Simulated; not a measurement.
## Al with a Al vacancy: spectral function in the small cell's zone

Aim: the bands of Al with a Al vacancy unfolded onto the small cell's zone, to see what the defect does to them.

Calculated with an electronic-structure code; DFT, PBE, plane-wave PAW, default files, scalar-relativistic.

### 1. The host crystal

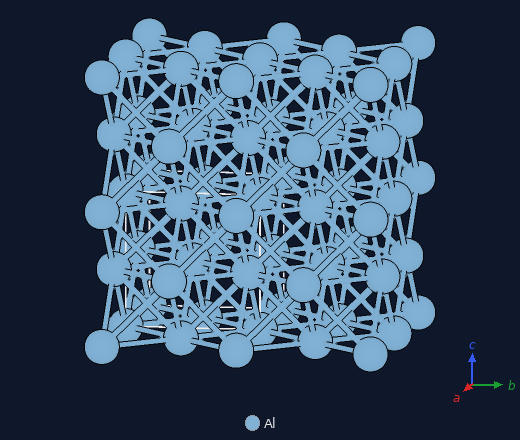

The starting structure, seen slightly off an axis (aluminium light blue). 2×2×2 cells are drawn. This picture shows the conventional cell, with its axes. Some periodic images of atoms are drawn too.

Structure file:

```cif
data_structure
_symmetry_space_group_name_H-M 'Fm-3m'
_symmetry_Int_Tables_number 225
_cell_length_a 4.0496
_cell_length_b 4.0496
_cell_length_c 4.0496
_cell_angle_alpha 90.000
_cell_angle_beta 90.000
_cell_angle_gamma 90.000
_cell_volume 66.41
loop_
_atom_site_label
_atom_site_type_symbol
_atom_site_symmetry_multiplicity
_atom_site_Wyckoff_symbol
_atom_site_fract_x
_atom_site_fract_y
_atom_site_fract_z
_atom_site_occupancy
Al1 Al 4 a 0.00000 0.00000 0.00000 1
```

### 2. The host crystal

The perfect host is the reference for the supercell.

Contents of input.yaml:

```yaml
crystal:
  lattice:
    - [0.0, 2.024805, 2.024805]
    - [2.024805, 0.0, 2.024805]
    - [2.024805, 2.024805, 0.0]
  atoms:
    - { symbol: Al, position: [0.0, 0.0, 0.0] }
kpoints:
  mp_grid: { grid: [10, 10, 10] }
scf:
  occupations: { method: fermi_dirac, width: 0.05 }
  n_extra_bands: 4
hamiltonian:
  xc: pbe
  pseudopotentials: { kind: paw }
output:
  forces: true
  stress: true
```

Launch:

```console
> dft run input.yaml --threads 2 --pin off --max-ram 6144MiB --backend cpu --events-out ev --progress --plain --runs-dir out
```

Numbers of over 12 decimals in the logs are rounded to 6 here.

Log:

```text
scf.n_extra_bands = 4 over 2 filled bands (N_el = 3.0): the run solves 6 bands
Engine: dft, aarch64-unknown-linux-gnu
Pseudopotentials: kind: paw
Pseudopotential: Al, paw, valence charge 3, recommended cutoff 420 eV (normal), Al.paw
Functional definition: PBE
  parameter kappa = 0.804
  parameter beta = 0.066725
  exchange = pbe_x(kappa = kappa, mu = beta*pi^2/3)
  correlation = pbe_c(beta = beta)
Crystal: 1 atoms, lattice volume = 16.603 Å³
Basis set: ecut = 420 eV, 331 PW (Γ), exchange–correlation on 40×40×40 points (8 copies of the dense FFT grid, shifted against one another)
Bands: 6, of which v1, the nominal top of the filled ones, is band 2 counted from 1 (1 counted from 0)
Symmetry: 48 space group operations
Space group: Fm-3m (ITA 225), of the structure as read, at distance tolerance 2.6e-5 Å
k-points: 47 of 1000
Non-local potential: Al, projectors of the file, l = 0: 2, l = 1: 2, l = 2: 1
PAW form: soft (Blöchl's): semilocal exchange-correlation on the pseudo side does not see the compensation charge
PAW one-centre angular grid: Al, 110 points (default); XC on 64 Gauss nodes
Initial density: superposition of atomic densities (neutral atoms: chi_scale 0, normalization atom), corrected by the library's trained network
Initial wavefunctions: pseudopotential atomic-orbital guess
Functional: x = pbe(κ = 0.804, μ = 0.219515), c = pbe(β = 0.066725)
SCF iter   1: F=—  HF=-537.485706 eV  |F-HF|=—  |Δ(HF+E_count)|=         —  Δρ=7.25e-4  dr2=6.49e-5  ethr=1.77e-3  ⟨swp⟩=4.8  Hψ=2435  notcnv=0
preconditioner: auto → none  [metal: Δε(μ)=0.060 eV  Ē_g=13.113 eV  σ=0.050 eV  W_gap=0.27  n_scr=0 (ndim 8)  ℏωp=15.8 eV  f_vac=0.000  D(μ)=0.98/eV (n_scr^D=14)]
SCF iter   2: F=—  HF=-537.485745 eV  |F-HF|=—  |Δ(HF+E_count)|=   3.90e-5  Δρ=3.76e-4  dr2=1.78e-5  ethr=2.16e-6  ⟨swp⟩=1.7  Hψ=694  notcnv=0
SCF iter   3: F=—  HF=-537.485754 eV  |F-HF|=—  |Δ(HF+E_count)|=   8.46e-6  Δρ=2.51e-5  dr2=1.16e-7  ethr=5.94e-7  ⟨swp⟩=1.0  Hψ=263  notcnv=0
iter 4 did not close the SCF: its close was put off for the readings that it lacked (scf_convergence_deferred on its scf_iter line)
SCF iter   4: F=-537.485754 eV  HF=-537.485754 eV  |F-HF|=2.24e-9  |Δ(HF+E_count)|=   2.49e-8  Δρ=7.91e-6  dr2=1.06e-8  ethr=3.86e-9  ⟨swp⟩=1.1  Hψ=274  notcnv=0
iter 5 did not close the SCF: its close was put off for the readings that it lacked (scf_convergence_deferred on its scf_iter line)
SCF iter   5: F=-537.485754 eV  HF=-537.485754 eV  |F-HF|=7.39e-12  |Δ(HF+E_count)|=   1.93e-9  Δρ=5.53e-7  dr2=3.34e-11  ethr=3.53e-10  ⟨swp⟩=1.0  Hψ=263  notcnv=0
SCF iter   6: F=-537.485754 eV  HF=-537.485754 eV  |F-HF|=7.96e-13  |Δ(HF+E_count)|=  1.16e-11  Δρ=1.33e-7  dr2=3.24e-12  ethr=1.11e-12  ⟨swp⟩=1.0  Hψ=687  notcnv=0
SCF 1 converged in 6 iterations: F = -537.485754 eV  dr2 = 3.24e-12
  greatest PAW one-centre occupation: 0.446 electrons in one spin orbital (limit 2), on the Al atom at site 0 (counted from 0), in its partial waves of l = 0
SCF converged after 6 iterations
Free energy (F): -537.485754 eV
Harris-Foulkes:  -537.485754 eV  (|F-HF|=7.96e-13)
Internal energy: -537.478425 eV  (E = F + TS)
E sigma→0 (E₀):  -537.482090 eV
Entropy (-TS):   -0.007329 eV (-7.329 meV/atom)
Fermi energy:    8.009661 eV
--- Per-component energies (eV) ---
  E_band       = 10.447135
  E_kinetic    = 22.686279
  E_local      = 9.816219  (includes V_loc(G=0)·N_el)
  E_nonlocal   = 10.289114
  E_hartree    = 0.099949
  E_xc         = -39.687416
  E_vxc        = -28.899453  (∫ρ·V_xc dr)
  E_paw        = -467.319516  (= ΣΔE_a)
  E_vpaw       = -3.644920  (= ΣTr[D̂ρ^β])
  E_aug_tail   = -0.000002  (compensation charges beyond the density's cutoff)
  E_ewald      = -73.363052
  E_smearing   = -0.007329  (= −TS)
  E_closure    = 0.000000  (closes the sum)
  Σ components = -537.485754   (vs F -537.485754, Δ=0.00e0)
--- Forces (eV/Å), atoms counted from 1 ---
  atom   1  Al    -0.00000000    -0.00000000     0.00000000
  max |Σ_I F_I| component: 3.98e-33 eV/Å
--- Stress (GPa, compression-positive) ---
       -0.535871       0.000000       0.000000
        0.000000      -0.535871       0.000000
        0.000000      -0.000000      -0.535871
  P = ⅓ Tr σ = -0.5359 GPa (-5.359 kbar)
```

The job ended after 0.28 s (2 threads of Arm Neoverse V1, shared host; peak memory 0.25 GiB).

Reading the cycles: dr2 is the Hartree energy of the density residual (eV), the measure of convergence; HF is the Harris–Foulkes estimate of the energy, which meets the free energy F at convergence.

This step gave:

```
free energy             : -537.4858 eV
energy at zero smearing : -537.4821 eV
smearing term TS        : 0.007329 eV
Fermi energy            : 8.010 eV
symmetry operations     : 48
pressure                : -0.5359 GPa
```

The run ends at a pressure of -0.54 GPa.

### 3. Relaxing the atoms

System of this step: Al. The cell holds 31 atoms: 31 Al. Cell: a = 8.099 Å, b = 8.099 Å, c = 8.099 Å, α = 90.0°, β = 90.0°, γ = 90.0°. It derives from Al. How the cell was made: vacancy; removed: Al. Nearest the centre at fractional (0.750, 0.000, 0.750): Al11 at 2.86 Å, Al12 at 2.86 Å, Al23 at 2.86 Å, Al1 at 2.86 Å, Al30 at 2.86 Å, Al21 at 2.86 Å, Al18 at 2.86 Å, Al2 at 2.86 Å.

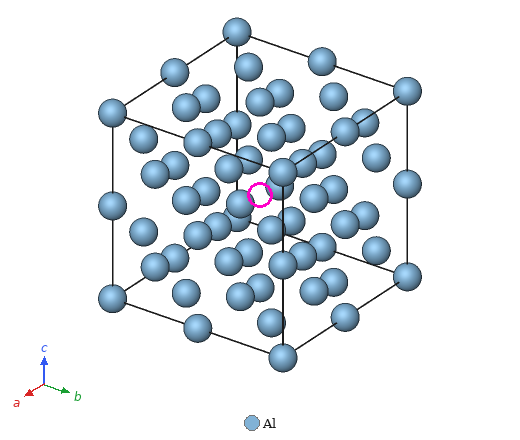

The cell of this step (aluminium light blue). A ring marks the centre wherever it is empty. Some periodic images of atoms are drawn too.

Atoms near a foreign or missing neighbour move off the ideal sites, so they are relaxed first.

Contents of input.yaml:

```yaml
crystal:
  lattice:
    - [8.09922, 0.0, 0.0]
    - [0.0, 8.09922, 0.0]
    - [0.0, 0.0, 8.09922]
  atoms:
    - { symbol: Al, position: [0.5, 0.0, 0.0] }
    - { symbol: Al, position: [0.75, 0.25, 0.0] }
    - { symbol: Al, position: [0.75, 0.0, 0.25] }
    - { symbol: Al, position: [0.0, 0.0, 0.0] }
    - { symbol: Al, position: [0.25, 0.25, 0.0] }
    - { symbol: Al, position: [0.5, 0.5, 0.0] }
    - { symbol: Al, position: [0.75, 0.75, 0.0] }
    - { symbol: Al, position: [0.25, 0.0, 0.25] }
    - { symbol: Al, position: [0.5, 0.25, 0.25] }
    - { symbol: Al, position: [0.75, 0.5, 0.25] }
    - { symbol: Al, position: [0.5, 0.0, 0.5] }
    - { symbol: Al, position: [0.75, 0.25, 0.5] }
    - { symbol: Al, position: [0.0, 0.5, 0.0] }
    - { symbol: Al, position: [0.25, 0.75, 0.0] }
    - { symbol: Al, position: [0.0, 0.25, 0.25] }
    - { symbol: Al, position: [0.25, 0.5, 0.25] }
    - { symbol: Al, position: [0.5, 0.75, 0.25] }
    - { symbol: Al, position: [0.0, 0.0, 0.5] }
    - { symbol: Al, position: [0.25, 0.25, 0.5] }
    - { symbol: Al, position: [0.5, 0.5, 0.5] }
    - { symbol: Al, position: [0.75, 0.75, 0.5] }
    - { symbol: Al, position: [0.25, 0.0, 0.75] }
    - { symbol: Al, position: [0.5, 0.25, 0.75] }
    - { symbol: Al, position: [0.75, 0.5, 0.75] }
    - { symbol: Al, position: [0.0, 0.75, 0.25] }
    - { symbol: Al, position: [0.0, 0.5, 0.5] }
    - { symbol: Al, position: [0.25, 0.75, 0.5] }
    - { symbol: Al, position: [0.0, 0.25, 0.75] }
    - { symbol: Al, position: [0.25, 0.5, 0.75] }
    - { symbol: Al, position: [0.5, 0.75, 0.75] }
    - { symbol: Al, position: [0.0, 0.75, 0.75] }
kpoints:
  mp_grid: { grid: [4, 4, 4] }
scf:
  occupations: { method: fermi_dirac, width: 0.05 }
  n_extra_bands: 31
hamiltonian:
  xc: pbe
  pseudopotentials: { kind: paw }
output:
  forces: true
relax:
  f_tol: 0.04
  max_steps: 40
```

Log:

```text
[...]
Crystal: 31 atoms, lattice volume = 531.287 Å³
Basis set: ecut = 420 eV, 10395 PW (Γ), exchange–correlation on 120×120×120 points (8 copies of the dense FFT grid, shifted against one another)
Bands: 78, of which v1, the nominal top of the filled ones, is band 47 counted from 1 (46 counted from 0)
Symmetry: 48 space group operations
[...]
k-points: 10 of 64
[...]
SCF iter   1: F=—  HF=-16662.167785 eV  |F-HF|=—  |Δ(HF+E_count)|=         —  Δρ=8.61e-4  dr2=1.84e-2  ethr=1.77e-3  ⟨swp⟩=5.9  Hψ=3688  notcnv=0  defer=39
[...]
SCF iter   6: F=-16662.166862 eV  HF=-16662.166862 eV  |F-HF|=6.28e-9  |Δ(HF+E_count)|=   6.54e-7  Δρ=2.27e-6  dr2=3.82e-8  ethr=1.73e-9  ⟨swp⟩=1.3  Hψ=1932  notcnv=0
SCF 1 converged in 6 iterations: F = -16662.166862 eV  dr2 = 3.82e-8
[...]
relax step   1: F+E_penalty+E_count = -16662.16686175 eV  Δ(F+E_penalty+E_count) = +0.000e0 eV  max|allowed force component| = 1.822e-1 eV/Å  Δτ_max = 0.0000 Å  (6 SCF iters, dr2 threshold 4.00e-5 eV, accepted)
[...]
iter 1 solved again at ethr=2.81e-4 eV; its pass at ethr=3.10e-3 eV (dr2=2.62e-1 eV) is discarded
[...]
SCF iter   6: F=-16662.236257 eV  HF=-16662.236257 eV  |F-HF|=4.78e-8  |Δ(HF+E_count)|=   7.23e-7  Δρ=4.09e-6  dr2=2.10e-7  ethr=2.23e-9  ⟨swp⟩=4.0  Hψ=2079  notcnv=0
SCF 2 converged in 6 iterations: F = -16662.236257 eV  dr2 = 2.10e-7
[...]
relax step   2: F+E_penalty+E_count = -16662.23625708 eV  Δ(F+E_penalty+E_count) = -6.940e-2 eV  max|allowed force component| = 5.875e-2 eV/Å  Δτ_max = 0.0664 Å  (6 SCF iters, dr2 threshold 2.07e-6 eV, accepted)
SCF iter   1: F=—  HF=-16662.248265 eV  |F-HF|=—  |Δ(HF+E_count)|=         —  Δρ=6.42e-4  dr2=1.88e-2  ethr=1.87e-4  ⟨swp⟩=3.1  Hψ=1601  notcnv=0  defer=134
[...]
SCF iter   6: F=-16662.245219 eV  HF=-16662.245219 eV  |F-HF|=5.72e-9  |Δ(HF+E_count)|=   3.63e-8  Δρ=1.11e-6  dr2=1.45e-8  ethr=1.08e-10  ⟨swp⟩=4.0  Hψ=2217  notcnv=0
SCF 3 converged in 6 iterations: F = -16662.245219 eV  dr2 = 1.45e-8
relax step   3: F+E_penalty+E_count = -16662.24521949 eV  Δ(F+E_penalty+E_count) = -8.962e-3 eV  max|allowed force component| = 1.417e-3 eV/Å  Δτ_max = 0.0158 Å  (6 SCF iters, accepted)
SCF converged after 6 iterations
Free energy (F): -16662.245219 eV
[...]
Internal energy: -16662.187278 eV  (E = F + TS)
E sigma→0 (E₀):  -16662.216249 eV
Entropy (-TS):   -0.057941 eV (-1.869 meV/atom)
Fermi energy:    7.514798 eV
[...]
--- Forces (eV/Å), atoms counted from 1 ---
  atom   1  Al    -0.00141658    -0.00000000     0.00141658
  atom   2  Al    -0.00000000     0.00141658     0.00141658
  atom   3  Al     0.00000000     0.00000000    -0.00000000
  atom   4  Al     0.00141658     0.00000000     0.00141658
  atom   5  Al     0.00000000    -0.00092786    -0.00092786
  atom   6  Al     0.00092786     0.00000000    -0.00092786
  atom   7  Al    -0.00000000    -0.00141658     0.00141658
  atom   8  Al    -0.00000000     0.00000000     0.00000000
  atom   9  Al     0.00092786    -0.00092786     0.00000000
  atom  10  Al     0.00000000     0.00000000     0.00000000
  atom  11  Al    -0.00141658    -0.00000000    -0.00141658
  atom  12  Al    -0.00000000     0.00141658    -0.00141658
  atom  13  Al    -0.00092786    -0.00000000    -0.00092786
  atom  14  Al    -0.00000000     0.00092786    -0.00092786
  atom  15  Al    -0.00092786    -0.00092786     0.00000000
  atom  16  Al    -0.00000000     0.00000000     0.00000000
  atom  17  Al     0.00092786     0.00092786     0.00000000
  atom  18  Al     0.00141658     0.00000000    -0.00141658
  atom  19  Al     0.00000000    -0.00092786     0.00092786
  atom  20  Al     0.00092786     0.00000000     0.00092786
  atom  21  Al    -0.00000000    -0.00141658    -0.00141658
  atom  22  Al     0.00000000     0.00000000     0.00000000
  atom  23  Al    -0.00141658     0.00141658    -0.00000000
  atom  24  Al    -0.00000000     0.00000000    -0.00000000
  atom  25  Al    -0.00092786     0.00092786     0.00000000
  atom  26  Al    -0.00092786    -0.00000000     0.00092786
  atom  27  Al    -0.00000000     0.00092786     0.00092786
  atom  28  Al     0.00141658     0.00141658     0.00000000
  atom  29  Al     0.00000000     0.00000000     0.00000000
  atom  30  Al    -0.00141658    -0.00141658     0.00000000
  atom  31  Al     0.00141658    -0.00141658     0.00000000
  max |Σ_I F_I| component: 3.90e-18 eV/Å
--- Relaxed structure (3 steps of the walk, 3 accepted, 0 SCFs on fresh bases) ---
  F+E_penalty+E_count = -16662.24521949 eV   max|allowed force component| = 1.417e-3 eV/Å
  atoms:
    - { symbol: Al, position: [0.504416, 1.3818323691837802e-19, -0.00441643] }
    - { symbol: Al, position: [0.750000, 0.245584, -0.00441643] }
    - { symbol: Al, position: [0.750000, 1.3818323691837843e-19, 0.25] }
    - { symbol: Al, position: [-0.00441643, 1.3818323691837848e-19, -0.00441643] }
    - { symbol: Al, position: [0.25, 0.249448, -0.000551703] }
    - { symbol: Al, position: [0.500552, 0.5, -0.000551703] }
    - { symbol: Al, position: [0.750000, 0.754416, -0.00441643] }
    - { symbol: Al, position: [0.25, 1.3818323691837756e-19, 0.25] }
    - { symbol: Al, position: [0.500552, 0.249448, 0.25] }
    - { symbol: Al, position: [0.750000, 0.5, 0.25] }
    - { symbol: Al, position: [0.504416, 1.3818323691837833e-19, 0.504416] }
    - { symbol: Al, position: [0.750000, 0.245584, 0.504416] }
    - { symbol: Al, position: [-0.000551703, 0.5, -0.000551703] }
    - { symbol: Al, position: [0.25, 0.750552, -0.000551703] }
    - { symbol: Al, position: [-0.000551703, 0.249448, 0.25] }
    - { symbol: Al, position: [0.25, 0.5, 0.25] }
    - { symbol: Al, position: [0.500552, 0.750552, 0.25] }
    - { symbol: Al, position: [-0.00441643, 1.3818323691837824e-19, 0.504416] }
    - { symbol: Al, position: [0.25, 0.249448, 0.500552] }
    - { symbol: Al, position: [0.500552, 0.5, 0.500552] }
    - { symbol: Al, position: [0.750000, 0.754416, 0.504416] }
    - { symbol: Al, position: [0.25, 1.3818323691837836e-19, 0.750000] }
    - { symbol: Al, position: [0.504416, 0.245584, 0.750000] }
    - { symbol: Al, position: [0.750000, 0.5, 0.750000] }
    - { symbol: Al, position: [-0.000551703, 0.750552, 0.25] }
    - { symbol: Al, position: [-0.000551703, 0.5, 0.500552] }
    - { symbol: Al, position: [0.25, 0.750552, 0.500552] }
    - { symbol: Al, position: [-0.00441643, 0.245584, 0.750000] }
    - { symbol: Al, position: [0.25, 0.5, 0.750000] }
    - { symbol: Al, position: [0.504416, 0.754416, 0.750000] }
    - { symbol: Al, position: [-0.00441643, 0.754416, 0.750000] }
```

Wall time 37 s (2 threads); peak memory 1.1 GiB.

This run has no spin polarisation although its electron count is odd.

Relaxation path:

| step | energy less that of the first step (eV) | largest force component (eV/Å) |
| --- | --- | --- |
| 1 | 0.0000 | 0.1822 |
| 2 | -0.0694 | 0.0588 |
| 3 | -0.0784 | 0.0014 |

Forces are held to the 48 operations that the run works with; a distortion that breaks them can't arise in this run.

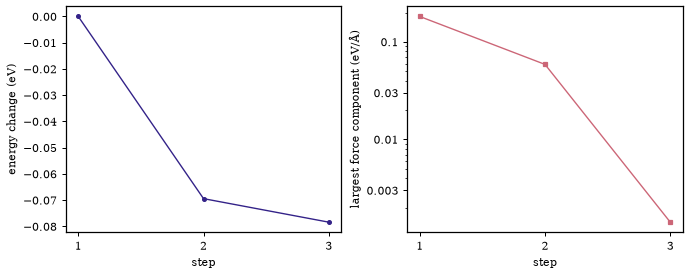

Energy and largest force along the relaxation.

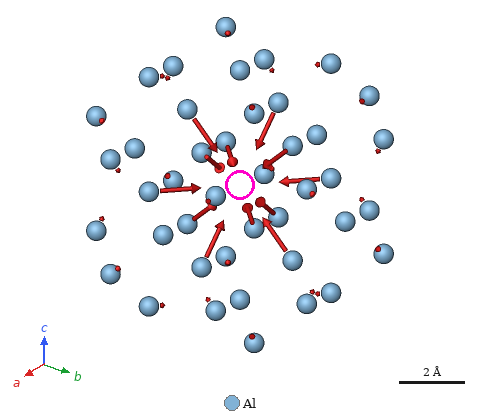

Displacements in the relaxation near the centre, exaggerated; the longest in the cell stands for 0.05 Å. A ring marks the centre wherever it is empty.

The atoms that moved most (Å):

| atom | dx | dy | dz | length |
| --- | --- | --- | --- | --- |
| Al28 | -0.036 | -0.036 | 0.000 | 0.051 |
| Al2 | 0.000 | -0.036 | -0.036 | 0.051 |
| Al4 | -0.036 | 0.000 | -0.036 | 0.051 |
| Al12 | 0.000 | -0.036 | 0.036 | 0.051 |
| Al23 | 0.036 | -0.036 | 0.000 | 0.051 |
| Al31 | -0.036 | 0.036 | 0.000 | 0.051 |
| Al18 | -0.036 | 0.000 | 0.036 | 0.051 |
| Al7 | 0.000 | 0.036 | -0.036 | 0.051 |

This step gave:

* free energy: -16662.2452 eV
* energy at zero smearing: -16662.2162 eV
* smearing term TS: 0.05794 eV
* Fermi energy: 7.515 eV

The relaxation ends 2.5 meV an atom lower, with a largest force component of 0.0014 eV/Å.

[end of part 1 of 3]

[Logs are printed without paths, hosts, clocks, repeated set-up lines and the standing remarks that a program may print on its own settings, such as how far it seeks lower states.]

[Hosts, paths, dates, database ids (printed as entryN), source tags and the programs' standing remarks are cut or masked in the printed files.]

[Maps of the electrostatic potential energy from the program leave out the sawtooth potential of an applied field or a dipole correction, so their vacuum need not be flat; work functions include it.]
